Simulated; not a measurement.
## Geometry relaxation of SiNH$_{7}$O

SiNH$_{7}$O, computed with RKS PBE-D4/def2-SVP.

Figures and captions count atoms from 1; the log counts them from 0 in places.

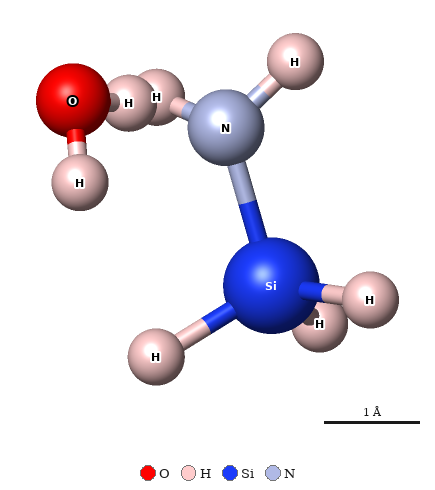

Figure 1. The starting structure (ball-and-stick view, seen at a tilt). Bond lengths as drawn: H–N 1.01 Å, H–O 0.96 to 0.97 Å, H–Si 1.46 to 1.47 Å and N–Si 1.73 Å.

## Input
```yaml
crystal:
  periodic: [false, false, false]
  atoms:
    - {symbol: O, position_ang: [-0.249400, -0.652000, -2.423900]}
    - {symbol: H, position_ang: [-0.071900, -0.750100, -1.473400]}
    - {symbol: H, position_ang: [-0.198800, 0.289500, -2.601600]}
    - {symbol: Si, position_ang: [0.079000, 0.830300, 1.088800]}
    - {symbol: N, position_ang: [0.073000, -0.793200, 0.477200]}
    - {symbol: H, position_ang: [1.392800, 1.349400, 0.715000]}
    - {symbol: H, position_ang: [-1.014900, 1.489500, 0.378500]}
    - {symbol: H, position_ang: [-0.123000, 0.948400, 2.538700]}
    - {symbol: H, position_ang: [-0.762100, -1.340300, 0.622700]}
    - {symbol: H, position_ang: [0.875300, -1.371400, 0.678000]}
basis:
  gaussian: {orbitals: def2-SVP}
hamiltonian: {xc: pbe, dispersion: d4}
relax: {f_tol: 0.03, max_steps: 250}
```

Launched with:
```bash
dft run in.yaml --threads 4 --pin off --events-out ev --progress --plain --max-ram 9574MiB
```

## What the program printed
```
Functional definition: PBE
  name "PBE"
  cite "Perdew, Burke & Ernzerhof, Phys. Rev. Lett. 77, 3865 (1996) doi:10.1103/PhysRevLett.77.3865"
  parent pbe
  parameter kappa = 0.804
  parameter beta = 0.06672455060314922
  exchange = pbe_x(kappa = kappa, mu = beta*pi^2/3)
  correlation = pbe_c(beta = beta)
917 factors; their error is unknown
mean field evaluation 1: about -11504.3348 eV, gradient 7.6e1 eV
mean field evaluation 2: about -11424.8135 eV, gradient 1.7e2 eV
mean field evaluation 4: about -11514.6301 eV, gradient 1.7e1 eV
mean field evaluation 8: about -11515.2156 eV, gradient 2.0e-1 eV
mean field evaluation 16: about -11515.1637 eV, gradient 4.7e-5 eV
mean field -11515.16372891 eV, -423.1744617791 hartree, gradient 4.7e-5 eV, S^2 0.000000; 0 other end points of the search recorded, 0 dependent functions left out
the calculation of the forces begins
reference -11515.16376358 eV, -423.1744630531 hartree; 18, 18 occupied and 63, 63 virtual orbitals, 917 factors
relax step   1: F+E_penalty+E_count = -11515.29159431 eV  Δ(F+E_penalty+E_count) = +0.000e0 eV  max|allowed force component| = 8.143e-1 eV/Å  Δτ_max = 0.0000 Å  (26 SCF iters, accepted)
these checks for a lower state are left out or cut short: starts, cluster_reference, orbital_swaps, neighbouring_geometries, increment
917 factors; their error is unknown
mean field -11515.25637650 eV, -423.1778665154 hartree, gradient 2.2e-5 eV, S^2 0.000000; 0 other end points of the search recorded, 0 dependent functions left out
[... from here on the field's lines of each further geometry are left out, up to the last ...]
relax step   2: F+E_penalty+E_count = -11515.38430031 eV  Δ(F+E_penalty+E_count) = -9.271e-2 eV  max|allowed force component| = 2.019e-1 eV/Å  Δτ_max = 0.0872 Å  (26 SCF iters, accepted)
relax step   3: F+E_penalty+E_count = -11515.34405476 eV  Δ(F+E_penalty+E_count) = +4.025e-2 eV  max|allowed force component| = 1.494e0 eV/Å  Δτ_max = 0.1950 Å  (33 SCF iters, rejected (line search))
relax step   4: F+E_penalty+E_count = -11515.39624613 eV  Δ(F+E_penalty+E_count) = -1.195e-2 eV  max|allowed force component| = 3.107e-1 eV/Å  Δτ_max = 0.0975 Å  (27 SCF iters, accepted)
relax step   5: F+E_penalty+E_count = -11515.39320737 eV  Δ(F+E_penalty+E_count) = +3.039e-3 eV  max|allowed force component| = 8.599e-1 eV/Å  Δτ_max = 0.0970 Å  (27 SCF iters, rejected (line search))
relax step   6: F+E_penalty+E_count = -11515.40139909 eV  Δ(F+E_penalty+E_count) = -5.153e-3 eV  max|allowed force component| = 2.478e-1 eV/Å  Δτ_max = 0.0476 Å  (26 SCF iters, accepted)
relax step   7: F+E_penalty+E_count = -11515.40565490 eV  Δ(F+E_penalty+E_count) = -4.256e-3 eV  max|allowed force component| = 2.190e-1 eV/Å  Δτ_max = 0.0494 Å  (27 SCF iters, accepted)
relax step   8: F+E_penalty+E_count = -11515.41031872 eV  Δ(F+E_penalty+E_count) = -4.664e-3 eV  max|allowed force component| = 2.225e-1 eV/Å  Δτ_max = 0.0554 Å  (27 SCF iters, accepted)
relax step   9: F+E_penalty+E_count = -11515.41366304 eV  Δ(F+E_penalty+E_count) = -3.344e-3 eV  max|allowed force component| = 5.610e-1 eV/Å  Δτ_max = 0.1095 Å  (26 SCF iters, accepted)
relax step  10: F+E_penalty+E_count = -11515.43799593 eV  Δ(F+E_penalty+E_count) = -2.433e-2 eV  max|allowed force component| = 2.113e-1 eV/Å  Δτ_max = 0.1687 Å  (26 SCF iters, accepted)
relax step  11: F+E_penalty+E_count = -11515.46099598 eV  Δ(F+E_penalty+E_count) = -2.300e-2 eV  max|allowed force component| = 8.579e-2 eV/Å  Δτ_max = 0.1610 Å  (26 SCF iters, accepted)
relax step  12: F+E_penalty+E_count = -11515.46997080 eV  Δ(F+E_penalty+E_count) = -8.975e-3 eV  max|allowed force component| = 3.469e-1 eV/Å  Δτ_max = 0.2000 Å  (27 SCF iters, accepted)
relax step  13: F+E_penalty+E_count = -11515.47409088 eV  Δ(F+E_penalty+E_count) = -4.120e-3 eV  max|allowed force component| = 1.762e-1 eV/Å  Δτ_max = 0.0415 Å  (27 SCF iters, accepted)
relax step  14: F+E_penalty+E_count = -11515.46790553 eV  Δ(F+E_penalty+E_count) = +6.185e-3 eV  max|allowed force component| = 8.417e-1 eV/Å  Δτ_max = 0.1763 Å  (26 SCF iters, rejected (line search))
relax step  15: F+E_penalty+E_count = -11515.48045908 eV  Δ(F+E_penalty+E_count) = -6.368e-3 eV  max|allowed force component| = 7.918e-2 eV/Å  Δτ_max = 0.0857 Å  (26 SCF iters, accepted)
relax step  16: F+E_penalty+E_count = -11515.47941682 eV  Δ(F+E_penalty+E_count) = +1.042e-3 eV  max|allowed force component| = 3.264e-1 eV/Å  Δτ_max = 0.0742 Å  (27 SCF iters, rejected (line search))
the calculation of the forces begins
reference -11515.34390743 eV, -423.1810832177 hartree; 18, 18 occupied and 63, 63 virtual orbitals, 917 factors
relax step  17: F+E_penalty+E_count = -11515.48160667 eV  Δ(F+E_penalty+E_count) = -1.148e-3 eV  max|allowed force component| = 8.547e-3 eV/Å  Δτ_max = 0.0370 Å  (26 SCF iters, accepted)
```

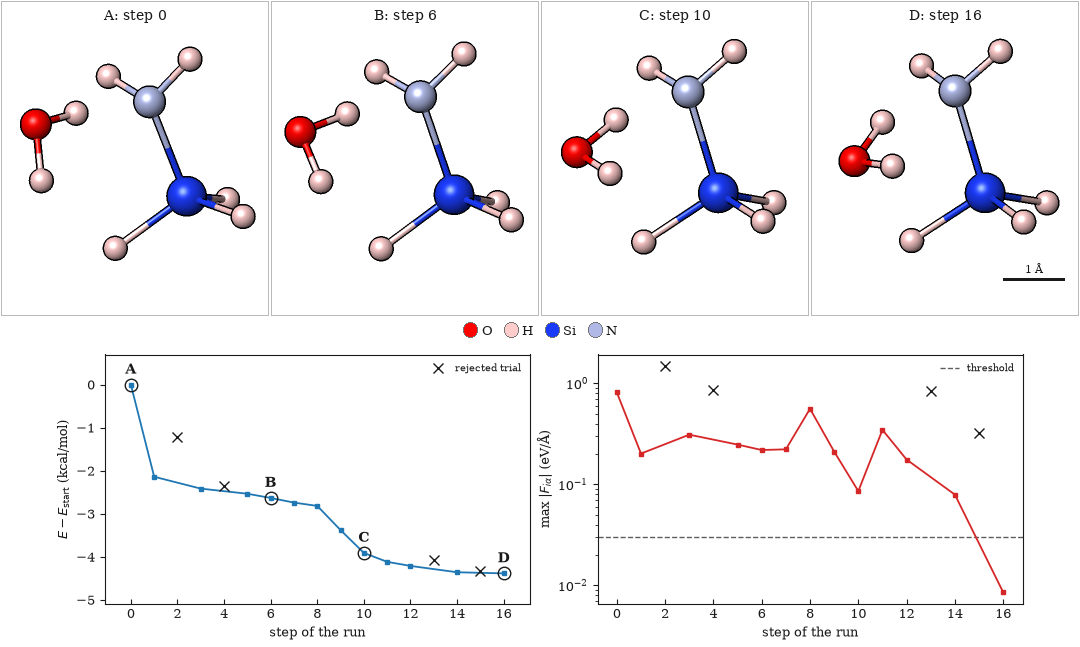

Figure 2. Frames of the relaxation (ball-and-stick view, seen at a tilt) above the curves, on which the letters mark them (the first geometry is step 0 here and step 1 in the log).

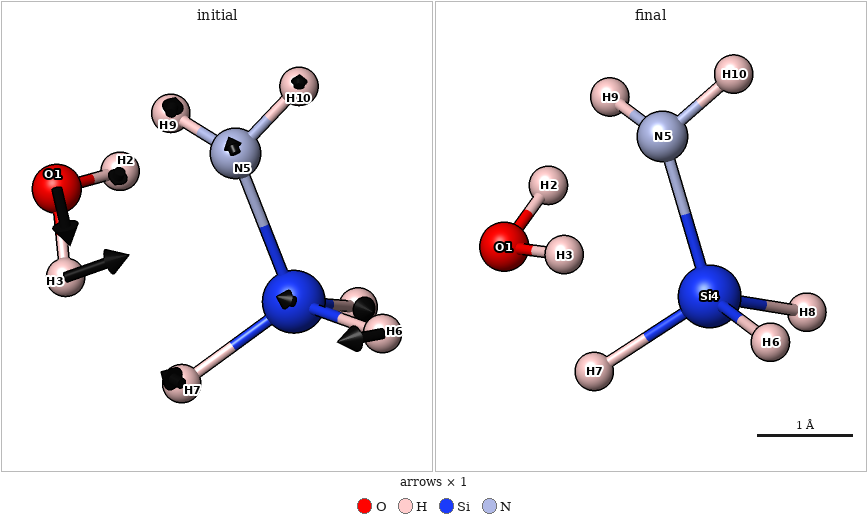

Figure 3. Before (left) and after (right) the relaxation, at one scale (ball-and-stick view, seen at a tilt). The black arrows give the displacements, at true length. After 16 geometry steps the energy has fallen by 4.38 kcal/mol. Largest force component: 0.81 eV/Å at the start, 0.0085 eV/Å at the end. The line search rejected the trial steps at points 2, 4, 13, 15 (counted from 0) and went back. H3 moves most after the best rigid fit: 0.77 Å. Largest moves by element: H 0.77 Å, O 0.68 Å, Si 0.23 Å, N 0.20 Å. Among the contacts that change: Si4–H8 1.469 → 1.513 Å, Si4–N5 1.735 → 1.775 Å, Si4–H6 1.461 → 1.501 Å, O1–H2 0.972 → 0.991 Å. Among the angles that change: H2–O1–H3 105.7° → 101.8°, N5–Si4–H7 104.4° → 108.0°, H6–Si4–H8 110.3° → 107.1°. (Atoms are counted from 1 in the order of the input.)

```
917 factors; their error is unknown
mean field -11515.34387260 eV, -423.1810819375 hartree, gradient 1.8e-5 eV, S^2 0.000000; 1 other end points of the search recorded, 0 dependent functions left out
the calculation of the forces begins
reference -11515.34390743 eV, -423.1810832177 hartree; 18, 18 occupied and 63, 63 virtual orbitals, 917 factors
Total energy: -11515.48164150 eV, -423.1861448515 hartree
Atom 0 at    -0.377979    -0.037261    -2.162591 Å, force     0.001594    -0.001627     0.008547 eV/Å
Atom 1 at    -0.230660    -0.619827    -1.375004 Å, force    -0.003270     0.000419    -0.005792 eV/Å
Atom 2 at     0.535597     0.188195    -2.416833 Å, force     0.004466     0.001328    -0.004155 eV/Å
Atom 3 at    -0.010370     0.746090     0.886299 Å, force     0.003528     0.006785     0.004968 eV/Å
Atom 4 at     0.022096    -0.984705     0.492751 Å, force    -0.005834    -0.007391    -0.000281 eV/Å
Atom 5 at     1.144328     1.391172     0.177385 Å, force    -0.000264    -0.000800    -0.001905 eV/Å
Atom 6 at    -1.332983     1.295107     0.453420 Å, force    -0.001051    -0.004536     0.001246 eV/Å
Atom 7 at     0.157665     1.034787     2.362215 Å, force    -0.000621    -0.002884    -0.003698 eV/Å
Atom 8 at    -0.784578    -1.525048     0.826573 Å, force     0.008191     0.004189     0.001289 eV/Å
Atom 9 at     0.876883    -1.488410     0.755784 Å, force    -0.006737     0.004518    -0.000219 eV/Å
Dipole moment:     0.329347    -0.316821     0.432598 e Å
```

## Trajectory as extended XYZ (Å, eV, eV/Å), 10 of the 17 frames kept, from step=1 to step=17
```
10
Properties=species:S:1:pos:R:3:forces:R:3 step=1 energy=-11515.29159
O    -0.2494   -0.6520   -2.4239   -0.2194  -0.8143  -0.6860
H    -0.0719   -0.7501   -1.4734    0.1516   0.1990   0.6010
H    -0.1988    0.2895   -2.6016    0.0779   0.6568   0.0852
Si    0.0790    0.8303    1.0888   -0.0264  -0.3069  -0.1585
N     0.0730   -0.7932    0.4772    0.0503  -0.0940  -0.4083
H     1.3928    1.3494    0.7150    0.6485   0.4453  -0.1219
H    -1.0149    1.4895    0.3785   -0.5486   0.5459  -0.2697
H    -0.1230    0.9484    2.5387   -0.0808   0.1842   0.7411
H    -0.7621   -1.3403    0.6227   -0.6413  -0.4079   0.0733
H     0.8753   -1.3714    0.6780    0.5882  -0.4082   0.1438
10
Properties=species:S:1:pos:R:3:forces:R:3 step=3 energy=-11515.34405 accepted=F
O    -0.3967   -0.5847   -2.4015    0.7956   1.0774   0.8230
H    -0.0462   -0.8338   -1.4808   -0.3924   0.5012  -0.9966
H    -0.0866    0.3731   -2.4885   -0.4182  -1.4938   0.2041
Si    0.0692    0.8079    1.0397   -0.0153   0.1703   0.0327
N     0.0945   -0.8604    0.4781    0.0349  -0.1926  -0.0744
H     1.3971    1.4118    0.6668   -0.0391  -0.0499  -0.0045
H    -1.0457    1.5304    0.3311    0.0402  -0.0875   0.0148
H    -0.1272    1.0079    2.5281    0.0125  -0.0415  -0.0607
H    -0.7628   -1.4147    0.5922    0.0477   0.0570   0.0168
H     0.9044   -1.4373    0.7349   -0.0658   0.0594   0.0448
10
Properties=species:S:1:pos:R:3:forces:R:3 step=5 energy=-11515.39321 accepted=F
O    -0.4347   -0.5610   -2.3599    0.4694   0.8304   0.1068
H    -0.0758   -0.7482   -1.4515   -0.1090   0.0629  -0.2607
H    -0.0384    0.3323   -2.5485   -0.3576  -0.8599   0.1613
Si    0.0693    0.8023    1.0362   -0.0259   0.0847   0.0056
N     0.1060   -0.8682    0.4796    0.0327  -0.1120  -0.0393
H     1.3945    1.4044    0.6568   -0.0221  -0.0137   0.0004
H    -1.0518    1.5024    0.3199    0.0236  -0.0450   0.0179
H    -0.1268    0.9983    2.5230    0.0105  -0.0088  -0.0299
H    -0.7525   -1.4207    0.5854    0.0152   0.0300   0.0195
H     0.9100   -1.4414    0.7590   -0.0367   0.0314   0.0185
10
Properties=species:S:1:pos:R:3:forces:R:3 step=6 energy=-11515.40140
O    -0.3958   -0.5789   -2.3680    0.1004   0.2478   0.0699
H    -0.0507   -0.7299   -1.4526   -0.0493  -0.0013  -0.1035
H    -0.0923    0.3332   -2.5536   -0.0558  -0.2331   0.0344
Si    0.0716    0.8027    1.0383   -0.0087   0.0467   0.0218
N     0.1007   -0.8674    0.4804    0.0276  -0.0731  -0.0329
H     1.3985    1.3987    0.6600   -0.0093  -0.0005  -0.0045
H    -1.0472    1.5038    0.3225    0.0043  -0.0248   0.0028
H    -0.1242    0.9968    2.5242    0.0054   0.0017  -0.0117
H    -0.7609   -1.4143    0.5864    0.0012   0.0176   0.0050
H     0.9002   -1.4448    0.7624   -0.0158   0.0190   0.0189
10
Properties=species:S:1:pos:R:3:forces:R:3 step=8 energy=-11515.41032
O    -0.4542   -0.5025   -2.3320    0.1032   0.2225   0.0487
H    -0.0768   -0.7263   -1.4463   -0.0259  -0.0180  -0.0437
H    -0.0207    0.3529   -2.5249   -0.0678  -0.1849   0.0071
Si    0.0694    0.7925    1.0109   -0.0197  -0.0019   0.0198
N     0.1151   -0.8909    0.4870    0.0340  -0.0306  -0.0286
H     1.3904    1.3947    0.6222   -0.0087   0.0005  -0.0135
H    -1.0587    1.4623    0.2840   -0.0041  -0.0078  -0.0030
H    -0.1245    1.0085    2.4940    0.0073   0.0090  -0.0092
H    -0.7482   -1.4333    0.5994   -0.0134   0.0036   0.0125
H     0.9082   -1.4578    0.8057   -0.0049   0.0078   0.0100
10
Properties=species:S:1:pos:R:3:forces:R:3 step=10 energy=-11515.43800
O    -0.4860   -0.3184   -2.2607    0.2113   0.2058   0.0437
H    -0.0948   -0.6866   -1.4293   -0.0446  -0.0081  -0.0554
H     0.1946    0.3284   -2.5388   -0.1403  -0.1855   0.0560
Si    0.0424    0.7634    0.9642   -0.0136   0.1092  -0.0223
N     0.1035   -0.9398    0.4922    0.0075  -0.0855   0.0895
H     1.3015    1.3965    0.4364   -0.0294  -0.0081   0.0061
H    -1.1699    1.3843    0.3391    0.0029  -0.0375   0.0100
H    -0.0085    1.0176    2.4564    0.0123  -0.0229  -0.0485
H    -0.7651   -1.4684    0.6450    0.0477   0.0233  -0.0023
H     0.8823   -1.4767    0.8956   -0.0536   0.0093  -0.0768
10
Properties=species:S:1:pos:R:3:forces:R:3 step=12 energy=-11515.46997
O    -0.3898   -0.1217   -2.2180    0.1121   0.0808  -0.0194
H    -0.2046   -0.6303   -1.3897    0.0008  -0.0249   0.0201
H     0.5076    0.1632   -2.4788   -0.1012  -0.0303   0.0228
Si   -0.0052    0.7636    0.9290    0.0508   0.0375  -0.0329
N     0.0354   -0.9496    0.4823   -0.1873  -0.1470   0.0080
H     1.1479    1.4250    0.2286   -0.0277   0.0061   0.0098
H    -1.3254    1.3245    0.5041   -0.0059  -0.0177  -0.0209
H     0.1604    1.0245    2.4091    0.0005  -0.0126   0.0040
H    -0.7773   -1.5113    0.7566   -0.1890   0.1012  -0.0085
H     0.8511   -1.4879    0.7768    0.3469   0.0070   0.0170
10
Properties=species:S:1:pos:R:3:forces:R:3 step=13 energy=-11515.47409
O    -0.3878   -0.0836   -2.2342    0.0190   0.0623  -0.0291
H    -0.2237   -0.6245   -1.4259    0.0267  -0.0509   0.1193
H     0.5188    0.1632   -2.4959   -0.0241  -0.0054   0.0152
Si   -0.0030    0.7581    0.9317   -0.0127  -0.0566  -0.0461
N     0.0346   -0.9631    0.5099   -0.1189   0.0036  -0.0827
H     1.1466    1.4152    0.2250    0.0002   0.0135   0.0011
H    -1.3272    1.3027    0.4934    0.0132  -0.0004   0.0051
H     0.1600    1.0324    2.4103   -0.0033   0.0101  -0.0060
H    -0.7839   -1.5127    0.7927   -0.0763   0.0441   0.0111
H     0.8656   -1.4877    0.7930    0.1762  -0.0202   0.0122
10
Properties=species:S:1:pos:R:3:forces:R:3 step=15 energy=-11515.48046
O    -0.3873   -0.0639   -2.1688   -0.0614   0.0214  -0.0156
H    -0.2054   -0.6316   -1.3798   -0.0172  -0.0367   0.0536
H     0.5094    0.2125   -2.4264    0.0792   0.0237  -0.0344
Si   -0.0037    0.7472    0.8891   -0.0360   0.0245   0.0416
N     0.0262   -0.9818    0.4959    0.0281  -0.0509  -0.0043
H     1.1537    1.3987    0.1904   -0.0010  -0.0134  -0.0228
H    -1.3259    1.2944    0.4527    0.0047   0.0026  -0.0079
H     0.1553    1.0368    2.3660    0.0057  -0.0055  -0.0048
H    -0.7933   -1.5171    0.8071    0.0236   0.0180  -0.0033
H     0.8711   -1.4951    0.7737   -0.0255   0.0163  -0.0021
10
Properties=species:S:1:pos:R:3:forces:R:3 step=17 energy=-11515.48161
O    -0.3780   -0.0373   -2.1626    0.0016  -0.0016   0.0085
H    -0.2307   -0.6198   -1.3750   -0.0033   0.0004  -0.0058
H     0.5356    0.1882   -2.4168    0.0045   0.0013  -0.0042
Si   -0.0104    0.7461    0.8863    0.0035   0.0068   0.0050
N     0.0221   -0.9847    0.4928   -0.0058  -0.0074  -0.0003
H     1.1443    1.3912    0.1774   -0.0003  -0.0008  -0.0019
H    -1.3330    1.2951    0.4534   -0.0011  -0.0045   0.0012
H     0.1577    1.0348    2.3622   -0.0006  -0.0029  -0.0037
H    -0.7846   -1.5250    0.8266    0.0082   0.0042   0.0013
H     0.8769   -1.4884    0.7558   -0.0067   0.0045  -0.0002
```

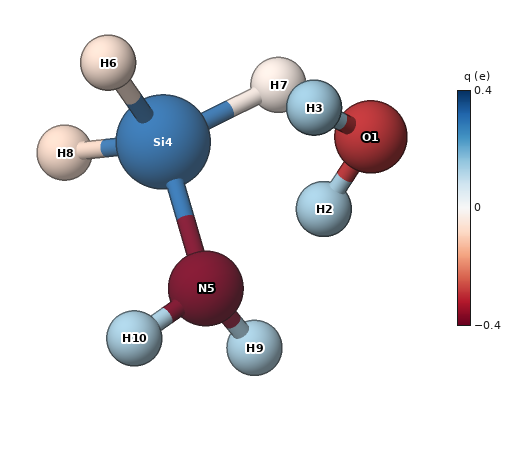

Figure 4. Mulliken charges, as the colour of each atom (ball-and-stick view, seen at a tilt; atoms are numbered from 1 in the order of the input; Mulliken charges depend strongly on the basis). By element: O −0.29, H −0.08 to +0.14, Si +0.31 and N −0.38 e.

## Results in brief

```csv
quantity,value
outcome,converged
total energy,−11515.4816 eV
mean-field energy,−11515.3439 eV
dispersion energy,−0.1377 eV
SCF solution under orbital rotations,stable
largest force (length of the vector) at the end,0.009 eV/Å
dipole moment,3.02 D
hardware,"4 threads of AMD EPYC, 31 GiB of memory available, shared host"
wall time,4.6 s (CPU time 15 s)
peak memory,0.14 GiB
```
